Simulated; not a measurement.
# SnO₂ with one O vacancy: an atom moving towards a vacancy, part 2 of 4

Aim: map the energy of SnO₂ with one O vacancy (11 atoms in the cell, cell charge +2) over two coordinates, and find its wells, ridges and stiffness.

DFT PBE+D3(BJ), scalar-relativistic, plane waves, PAW.

## 3. Relaxing cell and atoms

The input, input.yaml:

```yaml
crystal:
  lattice:
    - [1.6170930752, 0.9336291223, 4.800592584]
    - [-1.6170930752, 0.9336291223, 4.800592584]
    - [0.0, -1.8672582446, 4.800592584]
  atoms:
    - { symbol: Sn, position: [0.5, 0.5, 0.5] }
    - { symbol: O, position: [0.23717, 0.23717, 0.23717] }
    - { symbol: O, position: [0.76283, 0.76283, 0.76283] }
basis:
  ecutwfc: 420
kpoints:
  mp_grid: { grid: [12, 12, 12] }
hamiltonian:
  xc: pbe
  dispersion: d3bj
scf:
  occupations: { method: gaussian, width: 0.02 }
output:
  forces: true
  stress: true
  eigenvalues: true
  write_density: true
  write_potential: true
  elf: true
  volumetric_format: npy
relax:
  adjacent_minimum: "off"
  f_tol: 0.005
  max_steps: 80
  cell: { stress_tol: 0.05 }
```

The run is started by

```console
> dft run input.yaml --threads 4 --pin off --max-ram 8192MiB --backend cpu --events-out ev --progress --plain --runs-dir out
```

What it wrote:

```text
Warning: RAYON_NUM_THREADS=4 ignored (pool sized by the plan → 4); use --threads N
basis.fft_grid_basis auto: the FFT boxes are laid along the combinations [[1, -1, 0], [0, 1, 0], [0, -1, 1]] of the cell's own vectors, 3.234, 5.151 and 3.234 Å long. The dense box has 24×36×24 points. Along the cell's own vectors, as sized, it would have 36×36×36, 2.25 times as many. Of the 12 symmetry operations that the crystal satisfies within crystal.symmetry.tolerance (time reversal apart; of a slab, those that keep its plane) the dense box along the cell's own vectors carries 12, and the one as laid loses 8 of those. basis.fft_grid_basis: typed keeps the cell's own vectors: state it where this run's energies or levels are differenced outside the engine with another run's, or held beside a run that keeps those vectors. Those combinations have planes normal to reciprocal vector 3, as the cell's own vectors have. Each planar average written beside output.write_density, output.write_potential has a row for each plane of the box: 24. The volumetric files lie along those combinations, not along the cell's own vectors: a cube or XSF file states them, and fields.json those of NumPy files.
Engine: dft, aarch64-unknown-linux-gnu
Pseudopotentials: kind: paw
Pseudopotential: Sn, paw, valence charge 14, recommended cutoff 420 eV (normal), Sn.paw
Pseudopotential: O, paw, valence charge 6, recommended cutoff 420 eV (normal), O.paw
Functional definition: PBE
  parameter kappa = 0.804
  parameter beta = 0.06672455060314922
  exchange = pbe_x(kappa = kappa, mu = beta*pi^2/3)
  correlation = pbe_c(beta = beta)
Crystal: 3 atoms, lattice volume = 43.487 Å³
Basis set: ecut = 420 eV, 863 PW (Γ), FFT grids on a1−a2, a2, −a2+a3, exchange–correlation on 48×72×48 points (8 copies of the dense FFT grid, shifted against one another)
Bands: 17, of which v1, the nominal top of the filled ones, is band 13 counted from 1 (12 counted from 0)
Symmetry: 12 space group operations
Space group: R-3m (ITA 166), of the structure as read, at distance tolerance 3.5e-5 Å
k-points: 189 of 1728
Non-local potential: Sn, projectors of the file, l = 0: 2, l = 1: 2, l = 2: 2, l = 3: 2
Non-local potential: O, projectors of the file, l = 0: 2, l = 1: 2, l = 2: 1
PAW form: soft (Blöchl's): semilocal exchange-correlation on the pseudo side does not see the compensation charge
PAW one-centre angular grid: Sn, 590 points (default); XC on 64 Gauss nodes
PAW one-centre angular grid: O, 110 points (default); XC on 64 Gauss nodes
Initial density: superposition of atomic densities (neutral atoms: chi_scale 0, normalization atom), corrected by the library's trained network
Initial wavefunctions: pseudopotential atomic-orbital guess
Functional: x = pbe(κ = 0.804, μ = 0.2195149727645171), c = pbe(β = 0.06672455060314922)
SCF iter   1: F=—  HF=-7159.066450 eV  |F-HF|=—  |Δ(HF+E_count)|=         —  Δρ=1.67e-3  dr2=5.04e-4  ethr=1.77e-3  ⟨swp⟩=6.1  Hψ=17659  notcnv=0
preconditioner: auto → none  [insulator: Δε(μ)=1.935 eV  Ē_g=19.659 eV  σ=0.020 eV  W_gap=1.00  n_scr=14 (ndim 8)  ℏωp=28.7 eV  f_vac=0.168  D(μ)=0.00/eV (n_scr^D=0)  ε∞_Penn≈3.1]
SCF iter   2: F=—  HF=-7159.066323 eV  |F-HF|=—  |Δ(HF+E_count)|=   1.27e-4  Δρ=8.65e-4  dr2=1.16e-4  ethr=1.94e-6  ⟨swp⟩=2.0  Hψ=7838  notcnv=0
SCF iter   3: F=—  HF=-7159.066459 eV  |F-HF|=—  |Δ(HF+E_count)|=   1.36e-4  Δρ=3.59e-4  dr2=3.07e-5  ethr=4.47e-7  ⟨swp⟩=2.0  Hψ=5765  notcnv=0
SCF iter   4: F=—  HF=-7159.066508 eV  |F-HF|=—  |Δ(HF+E_count)|=   4.97e-5  Δρ=2.02e-4  dr2=1.22e-5  ethr=1.18e-7  ⟨swp⟩=2.0  Hψ=4713  notcnv=0
SCF iter   5: F=—  HF=-7159.066506 eV  |F-HF|=—  |Δ(HF+E_count)|=   2.34e-6  Δρ=4.00e-5  dr2=4.54e-7  ethr=4.68e-8  ⟨swp⟩=2.0  Hψ=4220  notcnv=0
SCF iter   6: F=-7159.066506 eV  HF=-7159.066506 eV  |F-HF|=1.24e-8  |Δ(HF+E_count)|=   9.44e-8  Δρ=7.36e-6  dr2=1.73e-8  ethr=3.85e-10  ⟨swp⟩=10.5  Hψ=25086  notcnv=0
SCF 1 converged in 6 iterations: F = -7159.066506 eV  dr2 = 1.73e-8
relax step   1: F+E_penalty+E_count = -7159.06650602 eV  Δ(F+E_penalty+E_count) = +0.000e0 eV  max|allowed force component| = 1.234e-1 eV/Å  Δτ_max = 0.0000 Å  P = -2.660 GPa  Ω = 43.487 Å³  (6 SCF iters, dr2 threshold 1.00e-7 eV, accepted)
Crystal: 3 atoms, lattice volume = 40.970 Å³
Basis set: ecut = 420 eV, 819 PW (Γ), FFT grids on a1−a2, a2, −a2+a3, exchange–correlation on 48×72×48 points (8 copies of the dense FFT grid, shifted against one another)
Initial density: handed on by an earlier stage of this run
Initial wavefunctions: those handed on with the density
iter 1 solved again at ethr=3.43e-5 eV; its pass at ethr=3.10e-3 eV (dr2=8.91e-3 eV) is discarded
SCF iter   1: F=—  HF=-7159.100031 eV  |F-HF|=—  |Δ(HF+E_count)|=         —  Δρ=8.07e-3  dr2=8.78e-3  ethr=3.43e-5  ⟨swp⟩=2.0  Hψ=21220  notcnv=0
preconditioner: auto → none  [insulator: Δε(μ)=1.908 eV  Ē_g=19.856 eV  σ=0.020 eV  W_gap=1.00  n_scr=14 (ndim 8)  ℏωp=29.6 eV  f_vac=0.091  D(μ)=0.00/eV (n_scr^D=0)  ε∞_Penn≈3.2]
SCF iter   2: F=—  HF=-7159.099240 eV  |F-HF|=—  |Δ(HF+E_count)|=   7.91e-4  Δρ=3.64e-3  dr2=1.46e-3  ethr=3.38e-5  ⟨swp⟩=2.0  Hψ=6063  notcnv=0
SCF iter   3: F=—  HF=-7159.099661 eV  |F-HF|=—  |Δ(HF+E_count)|=   4.21e-4  Δρ=9.10e-4  dr2=1.87e-4  ethr=5.61e-6  ⟨swp⟩=2.2  Hψ=5017  notcnv=0
SCF iter   4: F=—  HF=-7159.099667 eV  |F-HF|=—  |Δ(HF+E_count)|=   5.73e-6  Δρ=3.80e-4  dr2=5.20e-5  ethr=7.17e-7  ⟨swp⟩=2.9  Hψ=5693  notcnv=0
SCF iter   5: F=—  HF=-7159.099658 eV  |F-HF|=—  |Δ(HF+E_count)|=   8.66e-6  Δρ=6.50e-5  dr2=1.12e-6  ethr=2.00e-7  ⟨swp⟩=2.0  Hψ=4176  notcnv=0
SCF iter   6: F=-7159.099659 eV  HF=-7159.099659 eV  |F-HF|=3.45e-8  |Δ(HF+E_count)|=   8.60e-7  Δρ=1.13e-5  dr2=2.88e-8  ethr=1.15e-9  ⟨swp⟩=10.9  Hψ=25313  notcnv=0
SCF 2 converged in 6 iterations: F = -7159.099659 eV  dr2 = 2.88e-8
relax step   2: F+E_penalty+E_count = -7159.09965877 eV  Δ(F+E_penalty+E_count) = -3.315e-2 eV  max|allowed force component| = 8.066e-2 eV/Å  Δτ_max = 0.0498 Å  P = +0.121 GPa  Ω = 40.970 Å³  energy of the carried Pulay correction = +1.182e-2 eV  (6 SCF iters, dr2 threshold 3.00e-7 eV, accepted)
Crystal: 3 atoms, lattice volume = 39.289 Å³
Basis set: ecut = 420 eV, 771 PW (Γ), FFT grids on a1−a2, a2, −a2+a3, exchange–correlation on 48×72×48 points (8 copies of the dense FFT grid, shifted against one another)
iter 1 solved again at ethr=2.32e-5 eV; its pass at ethr=3.10e-3 eV (dr2=6.04e-3 eV) is discarded
SCF iter   1: F=—  HF=-7159.115301 eV  |F-HF|=—  |Δ(HF+E_count)|=         —  Δρ=6.45e-3  dr2=6.15e-3  ethr=2.32e-5  ⟨swp⟩=2.0  Hψ=21615  notcnv=0
preconditioner: auto → none  [insulator: Δε(μ)=1.720 eV  Ē_g=19.906 eV  σ=0.020 eV  W_gap=1.00  n_scr=14 (ndim 8)  ℏωp=30.2 eV  f_vac=0.068  D(μ)=0.00/eV (n_scr^D=0)  ε∞_Penn≈3.3]
SCF iter   2: F=—  HF=-7159.115165 eV  |F-HF|=—  |Δ(HF+E_count)|=   1.37e-4  Δρ=3.06e-3  dr2=1.05e-3  ethr=2.32e-5  ⟨swp⟩=3.0  Hψ=6426  notcnv=0
SCF iter   3: F=—  HF=-7159.115547 eV  |F-HF|=—  |Δ(HF+E_count)|=   3.82e-4  Δρ=8.30e-4  dr2=2.11e-4  ethr=4.03e-6  ⟨swp⟩=2.0  Hψ=4891  notcnv=0
SCF iter   4: F=—  HF=-7159.115536 eV  |F-HF|=—  |Δ(HF+E_count)|=   1.16e-5  Δρ=3.00e-4  dr2=2.52e-5  ethr=8.13e-7  ⟨swp⟩=2.0  Hψ=4600  notcnv=0
SCF iter   5: F=—  HF=-7159.115533 eV  |F-HF|=—  |Δ(HF+E_count)|=   2.76e-6  Δρ=6.20e-5  dr2=6.63e-7  ethr=9.68e-8  ⟨swp⟩=2.1  Hψ=4201  notcnv=0
SCF iter   6: F=-7159.115534 eV  HF=-7159.115534 eV  |F-HF|=1.98e-8  |Δ(HF+E_count)|=   6.99e-7  Δρ=8.26e-6  dr2=1.41e-8  ethr=1.15e-9  ⟨swp⟩=10.4  Hψ=25299  notcnv=0
SCF 3 converged in 6 iterations: F = -7159.115534 eV  dr2 = 1.41e-8
relax step   3: F+E_penalty+E_count = -7159.11553359 eV  Δ(F+E_penalty+E_count) = -1.587e-2 eV  max|allowed force component| = 8.512e-2 eV/Å  Δτ_max = 0.0281 Å  P = +1.312 GPa  Ω = 39.289 Å³  energy of the carried Pulay correction = +2.012e-2 eV  (6 SCF iters, dr2 threshold 3.00e-7 eV, accepted)
[... from here on, the SCF cycles and remarks between the steps are left out ...]
relax step   4: F+E_penalty+E_count = -7159.11464607 eV  Δ(F+E_penalty+E_count) = +8.875e-4 eV  max|allowed force component| = 2.733e-3 eV/Å  Δτ_max = 0.0028 Å  P = +0.017 GPa  Ω = 39.719 Å³  energy of the carried Pulay correction = +1.796e-2 eV  (5 SCF iters, dr2 threshold 3.00e-7 eV, accepted)
relax step   5: F+E_penalty+E_count = -7159.11501741 eV  Δ(F+E_penalty+E_count) = -3.713e-4 eV  max|allowed force component| = 4.042e-3 eV/Å  Δτ_max = 0.0022 Å  P = -0.005 GPa  Ω = 39.647 Å³  energy of the carried Pulay correction = +1.832e-2 eV  (6 SCF iters, accepted)
relax step   6: F+E_penalty+E_count = -7159.10586688 eV  Δ(F+E_penalty+E_count) = +9.151e-3 eV  max|allowed force component| = 2.135e-3 eV/Å  Δτ_max = 0.0000 Å  P = -0.389 GPa  Ω = 39.647 Å³  stress off target by 6.39e-1 GPa  SCF on the basis re-selected at this cell (its energy is not comparable with the rows above)  (6 SCF iters)
relax step   7: F+E_penalty+E_count = -7159.10977267 eV  Δ(F+E_penalty+E_count) = -3.906e-3 eV  max|allowed force component| = 1.639e-3 eV/Å  Δτ_max = 0.0125 Å  P = +0.030 GPa  Ω = 39.090 Å³  energy of the carried Pulay correction = +2.802e-3 eV  (5 SCF iters, dr2 threshold 3.00e-7 eV, accepted)
relax step   8: F+E_penalty+E_count = -7159.10725247 eV  Δ(F+E_penalty+E_count) = +2.520e-3 eV  max|allowed force component| = 2.596e-3 eV/Å  Δτ_max = 0.0000 Å  P = -0.039 GPa  Ω = 39.090 Å³  stress off target by 1.23e-1 GPa  SCF on the basis re-selected at this cell (its energy is not comparable with the rows above)  (6 SCF iters)
relax step   9: F+E_penalty+E_count = -7159.10769764 eV  Δ(F+E_penalty+E_count) = -4.452e-4 eV  max|allowed force component| = 3.329e-5 eV/Å  Δτ_max = 0.0020 Å  P = -0.018 GPa  Ω = 39.014 Å³  energy of the carried Pulay correction = +3.932e-4 eV  (4 SCF iters, dr2 threshold 3.76e-8 eV, accepted)
relax step  10: F+E_penalty+E_count = -7159.10729753 eV  Δ(F+E_penalty+E_count) = +4.001e-4 eV  max|allowed force component| = 2.746e-4 eV/Å  Δτ_max = 0.0000 Å  P = -0.024 GPa  Ω = 39.014 Å³  stress off target by 6.28e-2 GPa  SCF on the basis re-selected at this cell (its energy is not comparable with the rows above)  (5 SCF iters)
relax step  11: F+E_penalty+E_count = -7159.10755648 eV  Δ(F+E_penalty+E_count) = -2.589e-4 eV  max|allowed force component| = 1.002e-3 eV/Å  Δτ_max = 0.0011 Å  P = -0.002 GPa  Ω = 38.966 Å³  energy of the carried Pulay correction = +2.470e-4 eV  (5 SCF iters, dr2 threshold 9.87e-9 eV, accepted)
iter 1 solved again at ethr=1.11e-7 eV; its pass at ethr=3.10e-3 eV (dr2=2.89e-5 eV) is discarded
SCF iter   1: F=—  HF=-7159.107319 eV  |F-HF|=—  |Δ(HF+E_count)|=         —  Δρ=1.44e-5  dr2=1.08e-8  ethr=1.11e-7  ⟨swp⟩=3.4  Hψ=25741  notcnv=0
eigensolver tolerance schedule: the retry pair's looser diagonalisation over-reported the residual by 2668.07 of it (diagonalisation noise at 0.11 of the residual, at the tolerance the schedule requests for it); recorded, not acted on — ethr = c·dr2/N_el stays at c = 1.0e-1
SCF iter   2: F=—  HF=-7159.107332 eV  |F-HF|=—  |Δ(HF+E_count)|=   1.27e-5  Δρ=7.10e-6  dr2=4.98e-9  ethr=4.16e-11  ⟨swp⟩=3.0  Hψ=6755  notcnv=0
SCF iter   3: F=—  HF=-7159.107332 eV  |F-HF|=—  |Δ(HF+E_count)|=   7.13e-9  Δρ=3.58e-6  dr2=1.32e-9  ethr=1.91e-11  ⟨swp⟩=2.0  Hψ=4436  notcnv=0
SCF iter   4: F=-7159.107332 eV  HF=-7159.107332 eV  |F-HF|=4.55e-12  |Δ(HF+E_count)|=   1.69e-9  Δρ=3.99e-7  dr2=2.91e-11  ethr=1.00e-12  ⟨swp⟩=5.1  Hψ=17091  notcnv=0
SCF 12 converged in 4 iterations: F = -7159.107332 eV  dr2 = 2.91e-11
relax step  12: F+E_penalty+E_count = -7159.10733166 eV  Δ(F+E_penalty+E_count) = +2.248e-4 eV  max|allowed force component| = 1.122e-3 eV/Å  Δτ_max = 0.0000 Å  P = -0.005 GPa  Ω = 38.966 Å³  stress off target by 1.03e-2 GPa  SCF on the basis re-selected at this cell (its energy is not comparable with the rows above)  (4 SCF iters)
basis re-selected at this cell: Δ(F+E_penalty+E_count) = +2.248e-4 eV, ΔP = -0.002 GPa vs the last step (what re-selecting the basis moved, of the pressure what is left beyond the Pulay correction that the steps carried, after the strain that the cell walked since its last selection, with what the two solves' SCF thresholds leave and, on support functions, any second-order correction that the steps lacked; it is no measure of the basis error at this ecutwfc). This SCF's stress stands 1.03e-2 GPa from its target on what of the cell is left free (relax.cell.stress_tol is 5.00e-2 GPa) and its largest allowed force component is 1.12e-3 eV/Å (relax.f_tol is 5.00e-3 eV/Å): within both
SCF converged after 4 iterations
Free energy (F): -7159.107332 eV
Harris-Foulkes:  -7159.107332 eV  (|F-HF|=4.55e-12)
Internal energy: -7159.107332 eV  (E = F + TS)
E sigma→0 (E₀):  -7159.107332 eV
Fermi energy:    8.764007 eV
--- Per-component energies (eV) ---
  E_band       = -90.387130
  E_kinetic    = 538.893920
  E_local      = -1636.968419  (includes V_loc(G=0)·N_el)
  E_nonlocal   = 66.490463
  E_hartree    = 832.669080
  E_xc         = -527.361064
  E_vxc        = -281.680425  (∫ρ·V_xc dr)
  E_paw        = -4462.625380  (= ΣΔE_a)
  E_vpaw       = -442.465885  (= ΣTr[D̂ρ^β])
  E_aug_tail   = 0.004877  (compensation charges beyond the density's cutoff)
  E_ewald      = -1969.607862
  E_disp       = -0.602946  (pairwise vdW)
  E_smearing   = -0.000000  (= −TS)
  E_closure    = 0.000000  (closes the sum)
  Σ components = -7159.107332   (vs F -7159.107332, Δ=0.00e0)
--- Forces (eV/Å), atoms counted from 1 ---
  atom   1  Sn     0.00000000     0.00000000    -0.00000000
  atom   2  O     -0.00000000    -0.00000000     0.00112185
  atom   3  O      0.00000000     0.00000000    -0.00112185
  max |Σ_I F_I| component: 9.25e-18 eV/Å
--- Stress (GPa, compression-positive) ---
       -0.001856       0.000000       0.000000
        0.000000      -0.001856       0.000000
        0.000000       0.000000      -0.010293
  P = ⅓ Tr σ = -0.0047 GPa (-0.047 kbar)
--- Band table (eV; the first three rows and the last of 189) ---
  k-point 0: bands = ["-12.2698", "-12.0444", "-12.0444", "-11.8543", "-11.8543", "-10.3304", "-8.2737", "3.7904", "6.4972", "6.4972", "6.7452", "6.7452", "7.9784", "9.5497", "13.4322", "18.6551", "18.6551"]
  k-point 1: bands = ["-12.2420", "-12.0975", "-12.0298", "-11.8687", "-11.8548", "-10.2813", "-8.1770", "3.7513", "5.9812", "6.2799", "6.6162", "6.8585", "7.9572", "10.0549", "13.7214", "18.0913", "18.8200"]
  k-point 2: bands = ["-12.2849", "-12.1307", "-11.9938", "-11.8932", "-11.8520", "-10.1245", "-7.9372", "3.5302", "5.2423", "5.8996", "6.1367", "6.9627", "7.8700", "11.0817", "14.4349", "17.2018", "19.2537"]
  k-point 188: bands = ["-12.2752", "-12.0432", "-12.0432", "-11.8537", "-11.8537", "-10.0225", "-8.6642", "4.3502", "6.1065", "6.2953", "6.2953", "6.8983", "6.8983", "11.4786", "13.7173", "19.0925", "19.0925"]
--- Relaxed structure (8 steps of the walk, 8 accepted, 4 SCFs on fresh bases) ---
  F+E_penalty+E_count = -7159.10733166 eV   max|allowed force component| = 1.122e-3 eV/Å   (the final SCF, on the basis selected at the relaxed cell)
  cell:  # Å, volume = 38.9658 Å³
    - [1.6188248130024656, 0.9346289415578196, 4.292337023581747]
    - [-1.6188248130024656, 0.9346289415578196, 4.292337023581747]
    - [-6.449804366992764e-17, -1.8692578831156392, 4.292337023581747]
  atoms:
    - { symbol: Sn, position: [0.4999999999999999, 0.5, 0.49999999999999994] }
    - { symbol: O, position: [0.24361465600870258, 0.24361465600870258, 0.24361465600870258] }
    - { symbol: O, position: [0.7563853439912974, 0.7563853439912974, 0.7563853439912974] }
```

Run time: 23 s. Hardware: 4 threads of Arm Neoverse V2, shared host; peak memory 0.44 GiB.

Step by step:

| step | E - E(step 1) (eV/cell) | largest force component (eV/Å) | pressure (GPa) | volume (Å³) |
| --- | --- | --- | --- | --- |
| 1 | 0.0000 | 0.1234 | -2.66 | 43.49 |
| 2 | -0.0332 | 0.0807 | 0.12 | 40.97 |
| 3 | -0.0490 | 0.0851 | 1.31 | 39.29 |
| 4 | -0.0481 | 0.0027 | 0.02 | 39.72 |
| 5 | -0.0485 | 0.0040 | 0.00 | 39.65 |
| 6 | -0.0394 | 0.0021 | -0.39 | 39.65 |
| 7 | -0.0433 | 0.0016 | 0.03 | 39.09 |
| 8 | -0.0407 | 0.0026 | -0.04 | 39.09 |
| 9 | -0.0412 | 0.0000 | -0.02 | 39.01 |
| 10 | -0.0408 | 0.0003 | -0.02 | 39.01 |
| 11 | -0.0410 | 0.0010 | 0.00 | 38.97 |
| 12 | -0.0408 | 0.0011 | 0.00 | 38.97 |

Step 1 is the start. Steps 6, 8, 10, 12 each repeat the geometry before them on a plane-wave basis chosen anew, so the energy can jump there without any move. The walk judges its steps with a correction for the finite basis (Pulay term) that this column leaves out, so accepted steps can climb here and lower ones be refused.

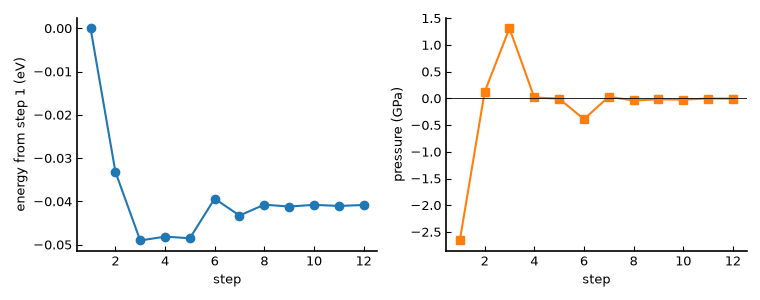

Energy and pressure along the relaxation.

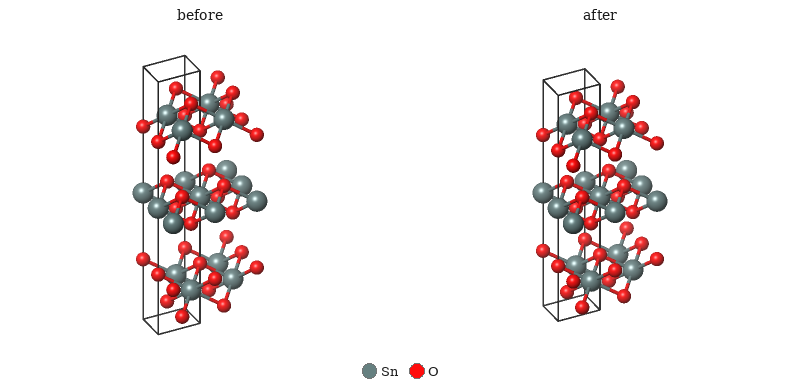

The structure before (left) and after (right) the relaxation, drawn at the same scale.

Lengths and angles in the start's conventional setting:

|  | before | after | change |
| --- | --- | --- | --- |
| a (Å) | 3.234 | 3.238 | +0.1 % |
| b (Å) | 3.234 | 3.238 | +0.1 % |
| c (Å) | 14.402 | 12.877 | -10.6 % |
| volume (Å³/atom) | 14.50 | 12.99 | -10.4 % |
| shortest distance (Å) | 2.125 | 2.116 | -0.5 % |
| space group (0.01 Å) | R-3m | R-3m | same |

Forces and stress were held to the start's 12 operations: a distortion of lower symmetry was not tested.

Axes a, b and c in the maps are those of this run's conventional cell (a, b, c = 3.238, 3.238, 12.877 Å).

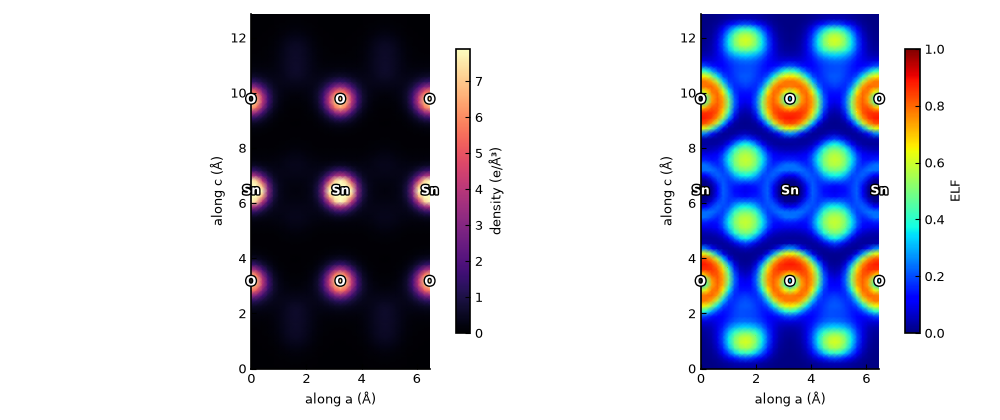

Density (left) and ELF (right) in a lattice plane of the grid's cell (edges 3.24 and 12.88 Å, at 0.000 of the third edge), which holds Sn and O. Only atoms in the plane are labelled; the density scale stops at 7.89 e/Å³. Both are smooth fields of the valence electrons: close to the nuclei they are not physical.

Outside the cores ELF peaks at 0.88 beside O, off the lines to its neighbours, 0.7 Å from O; 0.83 in the shell around O, 0.6 Å from O.

(Continued in part 3 of 4.)
